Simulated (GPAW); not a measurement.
# X-ray absorption near the Rh L₃ edge of TiRh beside the emission into the same level

TiRh (space group P4/mmm, No. 123), a = 2.988 Å and c = 3.350 Å. The nearest neighbours of the Rh atom in question are eight Ti at 2.70 Å and six Rh at 2.99 to 3.35 Å. The Rh L₃ edge was computed with LDA in GPAW, from dipole transitions into the empty bands. The core level stays filled, so the final states are those of the ground state. Each line is drawn as a Gaussian of 2.13 eV full width that widens to 3.5 eV at 25 eV.

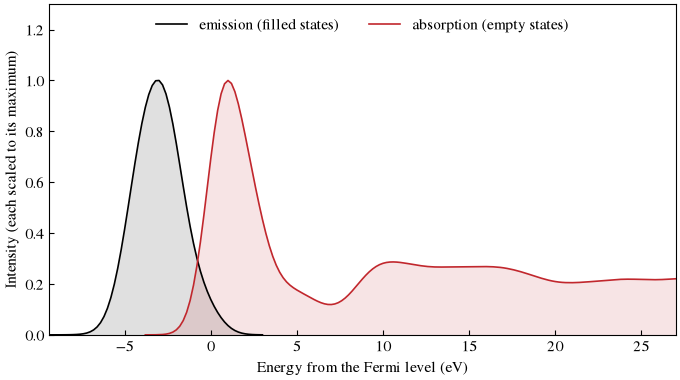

The emission is strongest 3.1 eV below the Fermi level, the absorption 1.0 eV above it. There is no gap on the mesh used, so the filled and empty parts meet. Both parts show the d and s character at the Rh atom: emission that of the filled bands, absorption that of the empty ones. Such bands belong to the neighbours as well. Only the L₃ part is shown: the L₂ edge isn't added. The missing core hole would change the absorption, in the first few eV most of all.

Run times and hardware (GPAW, LDA, TiRh, 2 atoms, cutoff 430 eV), all on 4 MPI ranks of Arm Neoverse V2, shared host:

| run | k-mesh | spectrum's k-mesh | empty bands | wall time |
| --- | --- | --- | --- | --- |
| SCF | 8×8×7 | – | – | 8.7 s |
| core-level spectrum | 11×11×10 | 9×9×8 | 31 | 22 s |
